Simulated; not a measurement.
## HfICl$_{3}$: molecular dynamics

HfICl$_{3}$, SMILES [Cl][Hf]([Cl])([Cl])[I], computed with UKS BLYP/def2-SVP.

The geometry comes from this level: PBE0-D4/def2-TZVP. Figures and captions count atoms from 1; the log counts them from 0 in places.

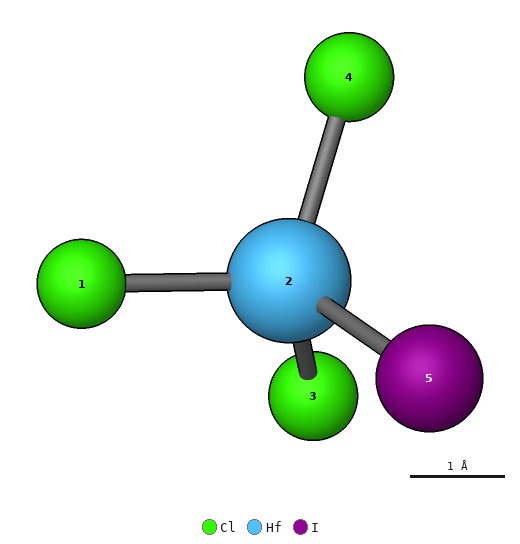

*The starting structure (ball-and-stick view, seen at a tilt; atoms are numbered from 1 in the order of the input). Sticks mark near contacts.*

**The input**
```yaml
crystal:
  periodic: [false, false, false]
  atoms:
    - {symbol: Cl, position_ang: [-0.773033, -0.301964, 2.177517]}
    - {symbol: Hf, position_ang: [0.005148, -0.082909, 0.008210]}
    - {symbol: Cl, position_ang: [2.089709, -1.075662, -0.160645]}
    - {symbol: Cl, position_ang: [-1.462889, -1.133817, -1.440902]}
    - {symbol: I, position_ang: [0.190865, 2.520752, -0.625581]}
basis:
  gaussian: {orbitals: def2-SVP}
magnetization: {spin_polarized: true, initial_magnetization: 0}
hamiltonian: {xc: {name: BLYP}}
md: {timestep: 1 fs, n_steps: 20, ensemble: nve, temperature: 700, initial_velocities: maxwell_boltzmann, seed: 590}
```

Machine: 4 threads of Arm Neoverse V1, 23 GiB of memory available, shared host.

Command:
```bash
dft run in.yaml --threads 4 --pin off --events-out ev --progress --plain --max-ram 10444MiB
```

**Log**
```
Functional definition: BLYP
  name "BLYP"
  cite "Becke, Phys. Rev. A 38, 3098 (1988) doi:10.1103/PhysRevA.38.3098"
  cite "Lee, Yang & Parr, Phys. Rev. B 37, 785 (1988) doi:10.1103/PhysRevB.37.785"
  parameter beta = 0.0042
  parameter a = 0.04918
  parameter b = 0.132
  parameter c = 0.2533
  parameter d = 0.349
  exchange = b88_x(beta = beta)
  correlation = lyp_c(a = a, b = b, c = c, d = d)
1215 factors; their error is unknown
mean field evaluation 1: about -46968.9459 eV, gradient 1.3e1 eV
mean field evaluation 2: about -46967.6876 eV, gradient 2.1e1 eV
mean field evaluation 4: about -46969.8459 eV, gradient 1.8e0 eV
mean field evaluation 8: about -46969.7840 eV, gradient 1.3e-1 eV
mean field evaluation 16: about -46969.7841 eV, gradient 8.6e-6 eV
mean field -46969.78414194 eV, -1726.1077299532 hartree, gradient 8.6e-6 eV, S^2 0.000000; 0 other end points of the search recorded, 0 dependent functions left out
the calculation of the forces begins
reference -46969.78455048 eV, -1726.1077449668 hartree; 44, 44 occupied and 68, 68 virtual orbitals, 1215 factors
md step     0: t =     0.00 fs  T =   700.0 K  F+E_penalty+E_count = -46969.78414194 eV  E_kin = 0.271446 eV  conserved = -46969.51269595 eV  (27 SCF iters)
these checks for a lower state are left out or cut short: starts, cluster_reference, orbital_swaps, neighbouring_geometries, increment
1215 factors; their error is unknown
mean field -46969.78287079 eV, -1726.1076832392 hartree, gradient 7.4e-6 eV, S^2 0.000000; 0 other end points of the search recorded, 0 dependent functions left out
[... from here on the field's lines of each further geometry are left out, up to the last ...]
md step     1: t =     1.00 fs  T =   696.7 K  F+E_penalty+E_count = -46969.78287079 eV  E_kin = 0.270175 eV  conserved = -46969.51269611 eV  (31 SCF iters)
md step     2: t =     2.00 fs  T =   691.9 K  F+E_penalty+E_count = -46969.78101618 eV  E_kin = 0.268321 eV  conserved = -46969.51269529 eV  (32 SCF iters)
md step     3: t =     3.00 fs  T =   685.7 K  F+E_penalty+E_count = -46969.77858856 eV  E_kin = 0.265895 eV  conserved = -46969.51269365 eV  (32 SCF iters)
md step     4: t =     4.00 fs  T =   678.0 K  F+E_penalty+E_count = -46969.77561181 eV  E_kin = 0.262920 eV  conserved = -46969.51269137 eV  (31 SCF iters)
md step     5: t =     5.00 fs  T =   669.0 K  F+E_penalty+E_count = -46969.77212154 eV  E_kin = 0.259433 eV  conserved = -46969.51268826 eV  (32 SCF iters)
md step     6: t =     6.00 fs  T =   658.8 K  F+E_penalty+E_count = -46969.76816423 eV  E_kin = 0.255480 eV  conserved = -46969.51268465 eV  (32 SCF iters)
md step     7: t =     7.00 fs  T =   647.6 K  F+E_penalty+E_count = -46969.76379440 eV  E_kin = 0.251114 eV  conserved = -46969.51268051 eV  (32 SCF iters)
md step     8: t =     8.00 fs  T =   635.4 K  F+E_penalty+E_count = -46969.75907326 eV  E_kin = 0.246397 eV  conserved = -46969.51267627 eV  (31 SCF iters)
md step     9: t =     9.00 fs  T =   622.5 K  F+E_penalty+E_count = -46969.75406546 eV  E_kin = 0.241394 eV  conserved = -46969.51267170 eV  (31 SCF iters)
md step    10: t =    10.00 fs  T =   609.0 K  F+E_penalty+E_count = -46969.74883835 eV  E_kin = 0.236171 eV  conserved = -46969.51266733 eV  (32 SCF iters)
md step    11: t =    11.00 fs  T =   595.2 K  F+E_penalty+E_count = -46969.74345837 eV  E_kin = 0.230796 eV  conserved = -46969.51266281 eV  (32 SCF iters)
md step    12: t =    12.00 fs  T =   581.1 K  F+E_penalty+E_count = -46969.73799125 eV  E_kin = 0.225332 eV  conserved = -46969.51265893 eV  (32 SCF iters)
md step    13: t =    13.00 fs  T =   566.9 K  F+E_penalty+E_count = -46969.73249810 eV  E_kin = 0.219843 eV  conserved = -46969.51265528 eV  (32 SCF iters)
md step    14: t =    14.00 fs  T =   552.8 K  F+E_penalty+E_count = -46969.72703593 eV  E_kin = 0.214384 eV  conserved = -46969.51265195 eV  (32 SCF iters)
md step    15: t =    15.00 fs  T =   539.0 K  F+E_penalty+E_count = -46969.72165620 eV  E_kin = 0.209007 eV  conserved = -46969.51264902 eV  (32 SCF iters)
md step    16: t =    16.00 fs  T =   525.4 K  F+E_penalty+E_count = -46969.71640412 eV  E_kin = 0.203758 eV  conserved = -46969.51264651 eV  (32 SCF iters)
md step    17: t =    17.00 fs  T =   512.3 K  F+E_penalty+E_count = -46969.71131853 eV  E_kin = 0.198674 eV  conserved = -46969.51264441 eV  (30 SCF iters)
md step    18: t =    18.00 fs  T =   499.7 K  F+E_penalty+E_count = -46969.70643190 eV  E_kin = 0.193789 eV  conserved = -46969.51264269 eV  (33 SCF iters)
md step    19: t =    19.00 fs  T =   487.7 K  F+E_penalty+E_count = -46969.70177070 eV  E_kin = 0.189129 eV  conserved = -46969.51264139 eV  (33 SCF iters)
the calculation of the forces begins
reference -46969.69776491 eV, -1726.1045556559 hartree; 44, 44 occupied and 68, 68 virtual orbitals, 1215 factors
1215 factors; their error is unknown
mean field evaluation 192: about -46969.6974 eV, gradient 9.2e-4 eV
mean field -46969.69735563 eV, -1726.1045406151 hartree, gradient 8.2e-6 eV, S^2 0.000000; 1 other end points of the search recorded, 0 dependent functions left out
the calculation of the forces begins
reference -46969.69776491 eV, -1726.1045556559 hartree; 44, 44 occupied and 68, 68 virtual orbitals, 1215 factors
md step    20: t =    20.00 fs  T =   476.3 K  F+E_penalty+E_count = -46969.69735563 eV  E_kin = 0.184715 eV  conserved = -46969.51264032 eV  (30 SCF iters)
```

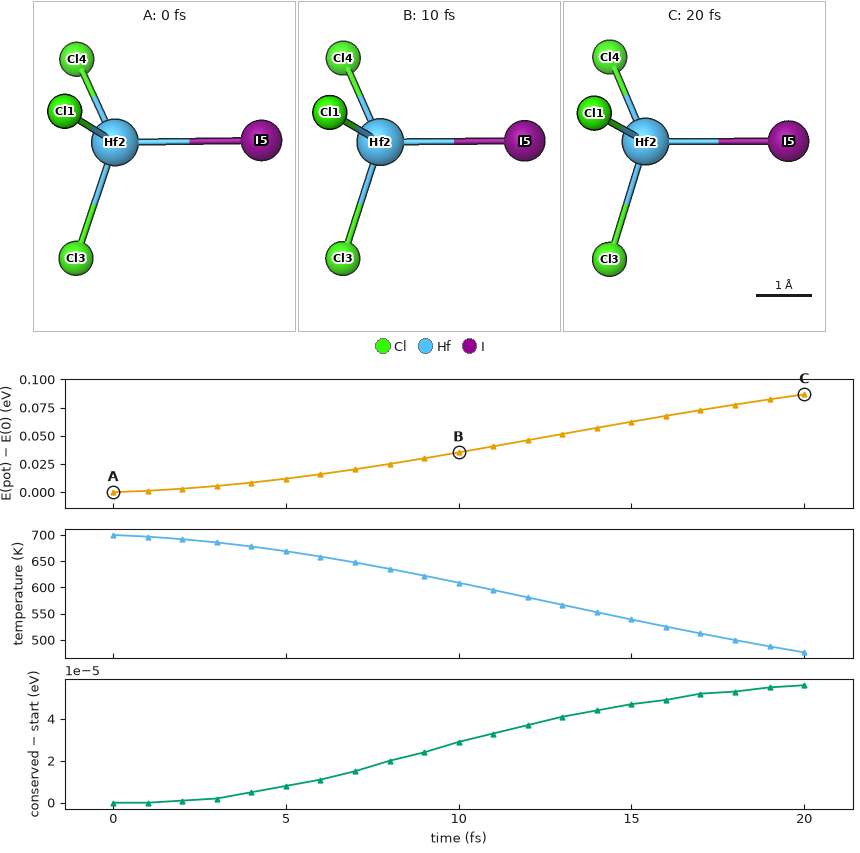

*Frames of the molecular dynamics (ball-and-stick, seen at a tilt) above the curves, on which the letters mark them.*

The trajectory kept here has 21 frames over 20 fs. The temperature starts at 700 K, ranges from 476 to 700 K and averages 541 K over the second half. The potential energy ends 0.087 eV above its first value. The conserved quantity stays within 5.6e-05 eV. After an unweighted best fit of the last frame on the first, the root-mean-square displacement is 0.07 Å.

```
Total energy: -46969.69776491 eV, -1726.1045556559 hartree
Atom 0 at    -0.735341    -0.305363     2.213527 Å, force    -0.311736    -0.056734     0.833834 eV/Å
Atom 1 at    -0.008481    -0.057545     0.039083 Å, force    -0.440818    -1.568665    -1.229817 eV/Å
Atom 2 at     2.119157    -1.011765    -0.190995 Å, force     0.191359    -0.092693     0.028524 eV/Å
Atom 3 at    -1.490133    -1.112875    -1.572473 Å, force     0.476270     0.351839     0.637868 eV/Å
Atom 4 at     0.198888     2.462328    -0.633830 Å, force     0.084926     1.366253    -0.270409 eV/Å
Dipole moment:     0.029505     0.175465     0.085748 e Å
```

**Trajectory as extended XYZ (Å, eV, eV/Å), 21 frames, from step=0 to step=20**
```
5
Properties=species:S:1:pos:R:3:forces:R:3 step=0 time_fs=0.0 energy=-46969.78414 temperature=700.0
Cl   -0.7730   -0.3020    2.1775   -0.2434  -0.0614   0.6781
Hf    0.0051   -0.0829    0.0082    0.0111   0.1521  -0.0378
Cl    2.0897   -1.0757   -0.1606    0.6542  -0.3036  -0.0543
Cl   -1.4629   -1.1338   -1.4409   -0.4601  -0.3218  -0.4559
I     0.1909    2.5208   -0.6256    0.0382   0.5347  -0.1302
5
Properties=species:S:1:pos:R:3:forces:R:3 step=1 time_fs=1.0 energy=-46969.78287 temperature=696.7
Cl   -0.7703   -0.3019    2.1769   -0.2643  -0.0664   0.7351
Hf    0.0046   -0.0814    0.0101   -0.0349   0.0667  -0.1534
Cl    2.0897   -1.0718   -0.1621    0.6590  -0.3050  -0.0520
Cl   -1.4641   -1.1327   -1.4474   -0.4009  -0.2790  -0.3921
I     0.1912    2.5172   -0.6259    0.0411   0.5837  -0.1376
5
Properties=species:S:1:pos:R:3:forces:R:3 step=2 time_fs=2.0 energy=-46969.78102 temperature=691.9
Cl   -0.7676   -0.3019    2.1765   -0.2839  -0.0709   0.7888
Hf    0.0040   -0.0799    0.0120   -0.0791  -0.0209  -0.2670
Cl    2.0898   -1.0680   -0.1635    0.6602  -0.3049  -0.0495
Cl   -1.4654   -1.1316   -1.4541   -0.3414  -0.2358  -0.3274
I     0.1916    2.5137   -0.6262    0.0441   0.6326  -0.1450
5
Properties=species:S:1:pos:R:3:forces:R:3 step=3 time_fs=3.0 energy=-46969.77859 temperature=685.7
Cl   -0.7650   -0.3019    2.1763   -0.3020  -0.0752   0.8389
Hf    0.0035   -0.0784    0.0139   -0.1211  -0.1103  -0.3775
Cl    2.0901   -1.0643   -0.1650    0.6579  -0.3030  -0.0467
Cl   -1.4667   -1.1306   -1.4608   -0.2818  -0.1927  -0.2622
I     0.1920    2.5103   -0.6265    0.0470   0.6812  -0.1525
5
Properties=species:S:1:pos:R:3:forces:R:3 step=4 time_fs=4.0 energy=-46969.77561 temperature=678.0
Cl   -0.7625   -0.3019    2.1763   -0.3186  -0.0789   0.8847
Hf    0.0029   -0.0769    0.0157   -0.1607  -0.2011  -0.4841
Cl    2.0906   -1.0606   -0.1665    0.6521  -0.2996  -0.0437
Cl   -1.4682   -1.1296   -1.4676   -0.2227  -0.1499  -0.1969
I     0.1923    2.5069   -0.6268    0.0499   0.7296  -0.1600
5
Properties=species:S:1:pos:R:3:forces:R:3 step=5 time_fs=5.0 energy=-46969.77212 temperature=669.0
Cl   -0.7600   -0.3020    2.1766   -0.3335  -0.0822   0.9260
Hf    0.0023   -0.0754    0.0176   -0.1977  -0.2930  -0.5860
Cl    2.0913   -1.0571   -0.1680    0.6428  -0.2946  -0.0404
Cl   -1.4697   -1.1287   -1.4744   -0.1644  -0.1077  -0.1320
I     0.1927    2.5035   -0.6271    0.0528   0.7776  -0.1676
5
Properties=species:S:1:pos:R:3:forces:R:3 step=6 time_fs=6.0 energy=-46969.76816 temperature=658.8
Cl   -0.7577   -0.3020    2.1771   -0.3465  -0.0850   0.9623
Hf    0.0017   -0.0739    0.0194   -0.2320  -0.3856  -0.6824
Cl    2.0922   -1.0536   -0.1695    0.6302  -0.2881  -0.0369
Cl   -1.4713   -1.1278   -1.4813   -0.1073  -0.0663  -0.0677
I     0.1931    2.5002   -0.6274    0.0556   0.8250  -0.1753
5
Properties=species:S:1:pos:R:3:forces:R:3 step=7 time_fs=7.0 energy=-46969.76379 temperature=647.6
Cl   -0.7554   -0.3021    2.1779   -0.3576  -0.0872   0.9932
Hf    0.0011   -0.0724    0.0211   -0.2635  -0.4785  -0.7726
Cl    2.0932   -1.0502   -0.1710    0.6143  -0.2802  -0.0332
Cl   -1.4729   -1.1270   -1.4882   -0.0515  -0.0260  -0.0045
I     0.1935    2.4970   -0.6278    0.0584   0.8718  -0.1829
5
Properties=species:S:1:pos:R:3:forces:R:3 step=8 time_fs=8.0 energy=-46969.75907 temperature=635.4
Cl   -0.7533   -0.3022    2.1790   -0.3667  -0.0889   1.0183
Hf    0.0005   -0.0710    0.0229   -0.2922  -0.5713  -0.8560
Cl    2.0944   -1.0469   -0.1725    0.5952  -0.2709  -0.0292
Cl   -1.4745   -1.1261   -1.4951    0.0025   0.0132   0.0575
I     0.1938    2.4938   -0.6282    0.0611   0.9179  -0.1905
5
Properties=species:S:1:pos:R:3:forces:R:3 step=9 time_fs=9.0 energy=-46969.75407 temperature=622.5
Cl   -0.7512   -0.3024    2.1803   -0.3736  -0.0899   1.0375
Hf   -0.0002   -0.0696    0.0245   -0.3180  -0.6638  -0.9322
Cl    2.0957   -1.0436   -0.1740    0.5732  -0.2603  -0.0251
Cl   -1.4761   -1.1252   -1.5020    0.0548   0.0509   0.1179
I     0.1942    2.4908   -0.6285    0.0637   0.9631  -0.1981
5
Properties=species:S:1:pos:R:3:forces:R:3 step=10 time_fs=10.0 energy=-46969.74884 temperature=609.0
Cl   -0.7493   -0.3025    2.1819   -0.3784  -0.0902   1.0504
Hf   -0.0008   -0.0682    0.0262   -0.3411  -0.7557  -1.0006
Cl    2.0973   -1.0404   -0.1756    0.5483  -0.2486  -0.0208
Cl   -1.4777   -1.1244   -1.5089    0.1050   0.0872   0.1766
I     0.1946    2.4877   -0.6289    0.0662   1.0073  -0.2056
5
Properties=species:S:1:pos:R:3:forces:R:3 step=11 time_fs=11.0 energy=-46969.74346 temperature=595.2
Cl   -0.7474   -0.3027    2.1838   -0.3810  -0.0899   1.0570
Hf   -0.0015   -0.0669    0.0278   -0.3615  -0.8465  -1.0609
Cl    2.0989   -1.0373   -0.1771    0.5208  -0.2359  -0.0163
Cl   -1.4793   -1.1235   -1.5157    0.1530   0.1218   0.2333
I     0.1950    2.4848   -0.6293    0.0687   1.0504  -0.2131
5
Properties=species:S:1:pos:R:3:forces:R:3 step=12 time_fs=12.0 energy=-46969.73799 temperature=581.1
Cl   -0.7457   -0.3029    2.1860   -0.3814  -0.0888   1.0570
Hf   -0.0022   -0.0656    0.0293   -0.3792  -0.9360  -1.1129
Cl    2.1007   -1.0343   -0.1786    0.4909  -0.2222  -0.0117
Cl   -1.4808   -1.1225   -1.5224    0.1987   0.1548   0.2879
I     0.1954    2.4820   -0.6298    0.0710   1.0923  -0.2204
5
Properties=species:S:1:pos:R:3:forces:R:3 step=13 time_fs=13.0 energy=-46969.73250 temperature=566.9
Cl   -0.7440   -0.3031    2.1885   -0.3796  -0.0871   1.0505
Hf   -0.0029   -0.0644    0.0307   -0.3945  -1.0239  -1.1564
Cl    2.1027   -1.0313   -0.1802    0.4588  -0.2076  -0.0069
Cl   -1.4823   -1.1215   -1.5291    0.2420   0.1859   0.3403
I     0.1958    2.4792   -0.6302    0.0732   1.1327  -0.2276
5
Properties=species:S:1:pos:R:3:forces:R:3 step=14 time_fs=14.0 energy=-46969.72704 temperature=552.8
Cl   -0.7425   -0.3034    2.1913   -0.3757  -0.0847   1.0376
Hf   -0.0036   -0.0632    0.0321   -0.4073  -1.1099  -1.1913
Cl    2.1047   -1.0284   -0.1817    0.4247  -0.1924  -0.0020
Cl   -1.4837   -1.1205   -1.5357    0.2830   0.2153   0.3903
I     0.1963    2.4765   -0.6307    0.0754   1.1716  -0.2346
5
Properties=species:S:1:pos:R:3:forces:R:3 step=15 time_fs=15.0 energy=-46969.72166 temperature=539.0
Cl   -0.7411   -0.3037    2.1943   -0.3697  -0.0815   1.0183
Hf   -0.0044   -0.0621    0.0334   -0.4179  -1.1936  -1.2178
Cl    2.1069   -1.0255   -0.1833    0.3888  -0.1765   0.0029
Cl   -1.4850   -1.1194   -1.5422    0.3214   0.2428   0.4379
I     0.1967    2.4739   -0.6311    0.0773   1.2089  -0.2413
5
Properties=species:S:1:pos:R:3:forces:R:3 step=16 time_fs=16.0 energy=-46969.71640 temperature=525.4
Cl   -0.7397   -0.3040    2.1976   -0.3616  -0.0778   0.9927
Hf   -0.0051   -0.0610    0.0347   -0.4263  -1.2748  -1.2359
Cl    2.1092   -1.0227   -0.1848    0.3514  -0.1602   0.0080
Cl   -1.4862   -1.1183   -1.5485    0.3574   0.2684   0.4830
I     0.1971    2.4714   -0.6316    0.0792   1.2445  -0.2478
5
Properties=species:S:1:pos:R:3:forces:R:3 step=17 time_fs=17.0 energy=-46969.71132 temperature=512.3
Cl   -0.7385   -0.3043    2.2012   -0.3517  -0.0733   0.9612
Hf   -0.0059   -0.0600    0.0359   -0.4327  -1.3532  -1.2459
Cl    2.1116   -1.0199   -0.1864    0.3128  -0.1436   0.0131
Cl   -1.4874   -1.1171   -1.5547    0.3908   0.2921   0.5256
I     0.1975    2.4690   -0.6322    0.0809   1.2781  -0.2540
5
Properties=species:S:1:pos:R:3:forces:R:3 step=18 time_fs=18.0 energy=-46969.70643 temperature=499.7
Cl   -0.7373   -0.3046    2.2051   -0.3400  -0.0683   0.9240
Hf   -0.0068   -0.0591    0.0370   -0.4372  -1.4285  -1.2479
Cl    2.1140   -1.0172   -0.1879    0.2730  -0.1267   0.0182
Cl   -1.4884   -1.1157   -1.5608    0.4218   0.3139   0.5656
I     0.1980    2.4667   -0.6327    0.0824   1.3097  -0.2599
5
Properties=species:S:1:pos:R:3:forces:R:3 step=19 time_fs=19.0 energy=-46969.70177 temperature=487.7
Cl   -0.7363   -0.3050    2.2092   -0.3266  -0.0628   0.8814
Hf   -0.0076   -0.0583    0.0381   -0.4399  -1.5004  -1.2424
Cl    2.1166   -1.0144   -0.1895    0.2325  -0.1097   0.0234
Cl   -1.4893   -1.1144   -1.5667    0.4502   0.3338   0.6030
I     0.1984    2.4644   -0.6333    0.0837   1.3391  -0.2654
5
Properties=species:S:1:pos:R:3:forces:R:3 step=20 time_fs=20.0 energy=-46969.69736 temperature=476.3
Cl   -0.7353   -0.3054    2.2135   -0.3117  -0.0567   0.8338
Hf   -0.0085   -0.0575    0.0391   -0.4408  -1.5687  -1.2298
Cl    2.1192   -1.0118   -0.1910    0.1914  -0.0927   0.0285
Cl   -1.4901   -1.1129   -1.5725    0.4763   0.3518   0.6379
I     0.1989    2.4623   -0.6338    0.0849   1.3663  -0.2704
```

**Results in brief**

```json
{"quantity": "outcome", "value": "finished"}
{"quantity": "mean temperature over the second half", "value": "541 K"}
{"quantity": "trajectory", "value": "20 steps, 20 fs"}
{"quantity": "ensemble", "value": "nve"}
{"quantity": "temperature in the input", "value": "700 K"}
{"quantity": "time step", "value": "1 fs"}
{"quantity": "potential energy (last step)", "value": "−46969.6978 eV"}
{"quantity": "SCF solution under orbital rotations (last step)", "value": "stable"}
{"quantity": "largest force (length of the vector) (last step)", "value": "2.041 eV/Å"}
{"quantity": "dipole moment (last step)", "value": "0.95 D"}
{"quantity": "wall time", "value": "71 s (CPU time 4.6 min)"}
{"quantity": "peak memory", "value": "0.44 GiB"}
```

**Remarks**

So short a trajectory is not equilibrated.
